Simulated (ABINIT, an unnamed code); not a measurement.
# BaS (Fm-3m): the gap against temperature, part 3 of 5

Wanted: the electron-phonon correction to the gap of BaS (Fm-3m).

ABINIT 10.8.3; DFT LDA, scalar-relativistic, plane waves, PseudoDojo norm-conserving pseudopotentials.

So far, highest frequency (cm⁻¹): step 8 (interpolated phonon bands) 253. The relaxed cell has a = 6.285 Å (conventional setting).

**10. Zone-centre analysis**

anaddb reads the merged derivatives, imposes the acoustic sum rule and charge neutrality, and adds the LO-TO term along chosen directions.

Input file anaddb.abi:

```
ddb_filepath "gamma_DDB"
output_file "anaddb.abo"
outdata_prefix "anaddb"
asr 1
chneut 1
enunit 2
eivec 1
nph1l 1
qph1l 0.0 0.0 0.0 1.0
dieflag 1
nph2l 3
qph2l 
    1.0 0.0 0.0 0.0
    0.0 0.0 1.0 0.0
    1.0 1.0 1.0 0.0
```

Input file mrgddb.in:

```
gamma_DDB
merged
2
dfpt_gammao_DS2_DDB
gso_DDB
```

Run with:

```
mrgddb < mrgddb.in > mrgddb.log
OMP_NUM_THREADS=1 anaddb anaddb.abi > anaddb.log
```

Numbers of over 12 decimals in the logs are rounded to 6 here.

anaddb.abo, the main output file:

```text
[banners, grids, parts of the stress and lines that vanish by symmetry left out]
-outvars_anaddb: echo values of input variables ----------------------

 Flags :
[...]
Dielectric Tensor and Effective Charges
[...]
Effective charge tensors after
[...]
Phonon wavevector (reduced coordinates) :  0.00000  0.00000  0.00000
 Phonon energies in Hartree :
[...]
Phonon energies in meV     :
-  0.000000E+00  0.000000E+00  0.000000E+00  1.888757E+01  1.888757E+01
-  1.888757E+01
 Phonon frequencies in cm-1    :
-  0.000000E+00  0.000000E+00  0.000000E+00  1.523385E+02  1.523385E+02
-  1.523385E+02
 Phonon frequencies in Thz     :
-  0.000000E+00  0.000000E+00  0.000000E+00  4.566993E+00  4.566993E+00
-  4.566993E+00
 Phonon energies in Kelvin  :
-  0.000000E+00  0.000000E+00  0.000000E+00  2.191811E+02  2.191811E+02
-  2.191811E+02
[...]
-  1  0.00000000E+00  0.00000000E+00 -1.79958433E-03
-     0.00000000E+00  0.00000000E+00  0.00000000E+00
-  2  0.00000000E+00  0.00000000E+00 -1.79958470E-03
-     0.00000000E+00  0.00000000E+00  0.00000000E+00
[...]
-  1  0.00000000E+00  1.79958433E-03  0.00000000E+00
-     0.00000000E+00  0.00000000E+00  0.00000000E+00
-  2  0.00000000E+00  1.79958470E-03  0.00000000E+00
-     0.00000000E+00  0.00000000E+00  0.00000000E+00
[...]
-  1  1.79958433E-03  0.00000000E+00  0.00000000E+00
-     0.00000000E+00  0.00000000E+00  0.00000000E+00
-  2  1.79958470E-03  0.00000000E+00  0.00000000E+00
-     0.00000000E+00  0.00000000E+00  0.00000000E+00
[...]
-  1  0.00000000E+00  0.00000000E+00  8.69594367E-04
-     0.00000000E+00  0.00000000E+00  0.00000000E+00
-  2  0.00000000E+00 -2.22046962E-07 -3.72415522E-03
-     0.00000000E+00  0.00000000E+00  0.00000000E+00
[...]
-  1  0.00000000E+00  8.69594367E-04  0.00000000E+00
-     0.00000000E+00  0.00000000E+00  0.00000000E+00
-  2 -1.36170459E-07 -3.72415522E-03  2.22047851E-07
-     0.00000000E+00  0.00000000E+00  0.00000000E+00
[...]
-  1  8.69594368E-04  0.00000000E+00  0.00000000E+00
-     0.00000000E+00  0.00000000E+00  0.00000000E+00
-  2 -3.72415523E-03  1.36171908E-07  0.00000000E+00
-     0.00000000E+00  0.00000000E+00  0.00000000E+00
[...]
-     1          0.000000    -0.000000     0.000000     0.000000
-     2         -0.000000    -0.000000    -0.000000     0.000000
-     3         -0.000000     0.000000    -0.000000     0.000000
-     4          0.000021     0.000190     3.186391     3.186391
-     5          0.000117     3.186391    -0.000190     3.186391
-     6          3.186391    -0.000117    -0.000021     3.186391
[...]
-   1     Real    0.0000E+00  0.0000E+00  0.0000E+00  0.0000E+00  0.0000E+00  0.0000E+00  0.0000E+00
[...]
-   2     Real    0.0000E+00  0.0000E+00  0.0000E+00  0.0000E+00  0.0000E+00  0.0000E+00  0.0000E+00
[...]
-   3     Real    0.0000E+00  0.0000E+00  0.0000E+00  0.0000E+00  0.0000E+00  0.0000E+00  0.0000E+00
[...]
-   4     Real    0.0000E+00  5.2789E-13  1.4849E-04  5.7788E-14  9.6921E-10  8.8537E-09  1.4849E-04
[...]
-   5     Real    1.9853E-13  1.4849E-04  5.2789E-13  5.4296E-09 -3.2373E-13 -8.8538E-09  1.4849E-04
[...]
-   6     Real    1.4849E-04  1.9853E-13  0.0000E+00 -5.4296E-09 -9.6889E-10  3.5427E-14  1.4849E-04
[...]
Phonon at Gamma, with non-analyticity in the
[...]
Phonon energies in Hartree :
[...]
Phonon energies in meV     :
-  0.000000E+00  0.000000E+00  0.000000E+00  1.888757E+01  1.888757E+01
-  3.137659E+01
 Phonon frequencies in cm-1    :
-  0.000000E+00  0.000000E+00  0.000000E+00  1.523385E+02  1.523385E+02
-  2.530692E+02
 Phonon frequencies in Thz     :
-  0.000000E+00  0.000000E+00  0.000000E+00  4.566993E+00  4.566993E+00
-  7.586825E+00
 Phonon energies in Kelvin  :
-  0.000000E+00  0.000000E+00  0.000000E+00  2.191811E+02  2.191811E+02
-  3.641102E+02
[...]
-  1  0.00000000E+00  0.00000000E+00 -1.79958433E-03
-     0.00000000E+00  0.00000000E+00  0.00000000E+00
-  2  0.00000000E+00  0.00000000E+00 -1.79958470E-03
-     0.00000000E+00  0.00000000E+00  0.00000000E+00
[...]
Phonon at Gamma, with non-analyticity in the
[...]
Phonon energies in Hartree :
[...]
Phonon energies in meV     :
-  0.000000E+00  0.000000E+00  0.000000E+00  1.888757E+01  1.888757E+01
-  3.137659E+01
 Phonon frequencies in cm-1    :
-  0.000000E+00  0.000000E+00  0.000000E+00  1.523385E+02  1.523385E+02
-  2.530692E+02
 Phonon frequencies in Thz     :
-  0.000000E+00  0.000000E+00  0.000000E+00  4.566993E+00  4.566993E+00
-  7.586825E+00
 Phonon energies in Kelvin  :
-  0.000000E+00  0.000000E+00  0.000000E+00  2.191811E+02  2.191811E+02
-  3.641102E+02
[...]
Phonon at Gamma, with non-analyticity in the
[...]
Phonon energies in Hartree :
[...]
Phonon energies in meV     :
-  0.000000E+00  0.000000E+00  0.000000E+00  1.888757E+01  1.888757E+01
-  3.137659E+01
 Phonon frequencies in cm-1    :
-  0.000000E+00  0.000000E+00  0.000000E+00  1.523385E+02  1.523385E+02
-  2.530692E+02
 Phonon frequencies in Thz     :
-  0.000000E+00  0.000000E+00  0.000000E+00  4.566993E+00  4.566993E+00
-  7.586825E+00
 Phonon energies in Kelvin  :
-  0.000000E+00  0.000000E+00  0.000000E+00  2.191811E+02  2.191811E+02
-  3.641102E+02
[...]
-  1  2.01172221E-07 -1.79958423E-03 -6.11424619E-07
-     0.00000000E+00  0.00000000E+00  0.00000000E+00
-  2  2.01250303E-07 -1.79958452E-03 -6.11346703E-07
-     0.00000000E+00  0.00000000E+00  0.00000000E+00
[...]
-  1  1.79958432E-03  2.01147087E-07  0.00000000E+00
-     0.00000000E+00  0.00000000E+00  0.00000000E+00
-  2  1.79958461E-03  2.01069089E-07  0.00000000E+00
-     0.00000000E+00  0.00000000E+00  0.00000000E+00
[...]
-  1  1.02337059E-04  5.57307048E-04 -6.59644107E-04
-     0.00000000E+00  0.00000000E+00  0.00000000E+00
-  2 -4.38272264E-04 -2.38674264E-03  2.82501490E-03
-     0.00000000E+00  0.00000000E+00  0.00000000E+00
[...]
-  1  7.02607077E-04 -4.39930031E-04 -2.62677046E-04
-     0.00000000E+00  0.00000000E+00  0.00000000E+00
-  2 -3.00900962E-03  1.88405972E-03  1.12494989E-03
-     0.00000000E+00  0.00000000E+00  0.00000000E+00
[...]
Direction                     Dielectric constant
[...]
0.00000   0.00000   1.00000     14.50003239
   1.00000   1.00000   1.00000     14.50003239
-
```

Numbers from this step:

```
mean static dielectric constant      : 14.5
highest mode moved by the LO-TO term : 253.1 cm⁻¹
```

No LO-TO term; unit eigenvectors of the mass-weighted matrix, from anaddb's displacements. Modes at Γ, with each element's share of the kinetic energy:

| mode | frequency (cm⁻¹) | symmetry | Ba % | S % |
| --- | --- | --- | --- | --- |
| 1 | 0.0 | acoustic | 81 | 19 |
| 2 | 0.0 | acoustic | 81 | 19 |
| 3 | 0.0 | acoustic | 81 | 19 |
| 4 | 152.3 | T1u | 19 | 81 |
| 5 | 152.3 | T1u | 19 | 81 |
| 6 | 152.3 | T1u | 19 | 81 |

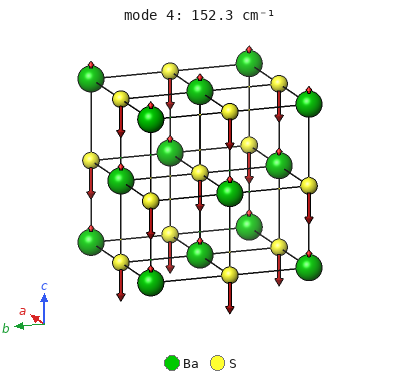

Displacement patterns of mode 4 at Γ; arrows are exaggerated. Some periodic images of atoms are drawn too.

Trace of the oscillator strength, degenerate modes summed. Infrared lines, with heights relative to the strongest:

| position (cm⁻¹) | lines merged | IR intensity, relative |
| --- | --- | --- |
| 152 | 3 | 100 |

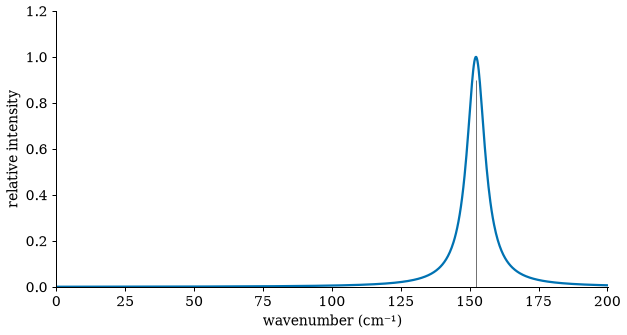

The infrared spectrum, broadened with Lorentzians of width 8 cm⁻¹; bars mark the lines.

Static dielectric tensor (ions relaxed, fixed cell):

```
14.50  0.00  0.00
 0.00 14.50  0.00
 0.00  0.00 14.50
```

**11. Levels on a dense mesh**

The self-energy needs states at k+q for every q of the fine mesh, and a few empty bands; the higher ones come from a Sternheimer equation.

Input file nscf.abi:

```
# bands on a dense mesh
iscf -2
getden_filepath "gso_DEN"
tolwfr 1.0d-16
nbdbuf 2
prtwf 1

# basis, mesh and filling
ecut 21.5
ngkpt 12 12 12
nshiftk 1
shiftk 0.0 0.0 0.0
istwfk *1
occopt 1
nband 16
nstep 100
diemac 9.0
prtebands 0
prtgsr 0
useylm 1

# cell and atoms
acell 3*1.0 Angstrom
rprim 
    -3.142673524 0.0 3.142673524
    0.0 3.142673524 3.142673524
    -3.142673524 3.142673524 0.0
ntypat 2
znucl 56 16
natom 2
typat 1 2
xred 
    0.0 0.0 0.0
    0.5 0.5 0.5
pp_dirpath "./pseudo"
pseudos "Ba.upf, S.upf"
```

Run with:

```
OMP_NUM_THREADS=1 mpirun -n 2 abinit nscf.abi > nscf.log
```

nscf.abo, the main output file:

```text
[banners, grids, parts of the stress and lines that vanish by symmetry left out]
- input  file    -> nscf.abi
- output file    -> nscf.abo
- root for input  files -> nscfi
[...]
Symmetries : space group Fm -3 m (#225); Bravais cF (face-center cubic)
[...]
mpw =        2012          nfft =       46656          nkpt =          72
[...]
== DATASET  1 ==================================================================
[...]
cutoff_energies: {ecut:  21.5, pawecutdg:  -1.0, }
[...]
-outvars: echo values of variables after computation
            acell      1.8897261259E+00  1.8897261259E+00  1.8897261259E+00 Bohr
================================================================================
```

[end of part 3 of 5]

[Host names and launcher messages were left out of these logs when they were recorded.]

[Logs are printed without paths, hosts, clocks, repeated set-up lines and the standing remarks that a program may print on its own settings, such as how far it seeks lower states.]

[Hosts, paths, dates, database ids (printed as entryN), source tags and the programs' standing remarks are cut or masked in the printed files.]
